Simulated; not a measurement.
# Neighbours in RhTe₂, shell by shell

RhTe₂ (space group P3̄m1, No. 164); a = 3.908 Å and c = 5.300 Å. Cell and atoms were relaxed with PBEsol.

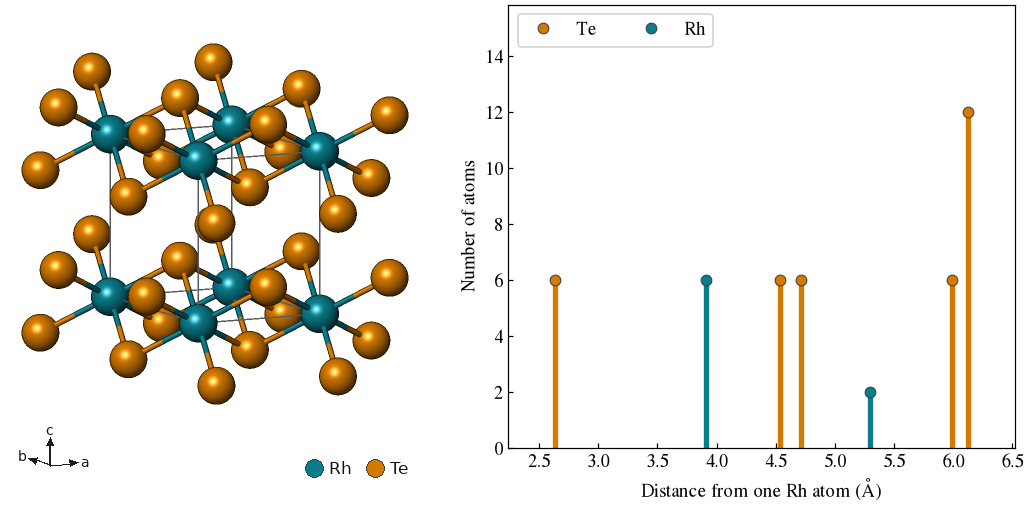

Counting outward from one Rh, the atoms come in shells: 6 Te at 2.64 Å, 6 Rh at 3.91 Å, 6 Te at 4.54 Å and 6 Te at 4.71 Å. These are the distances at which a pair distribution function of the crystal peaks. The nearest other Rh atoms lie 3.91 Å away, 1.48 times as far as the first shell.

| distance (Å) | element | atoms |
| --- | --- | --- |
| 2.635 | Te | 6 |
| 3.908 | Rh | 6 |
| 4.539 | Te | 6 |
| 4.713 | Te | 6 |
| 5.300 | Rh | 2 |
| 5.989 | Te | 6 |
| 6.123 | Te | 12 |

Whether RhTe₂ takes this structure at room conditions isn't tested here.

Run time: 67 s on 1 thread of Arm Neoverse V1, shared host (cell relaxation, PBEsol, Te2Rh, 3 atoms, k-mesh 11×11×7, cutoff 420 eV).
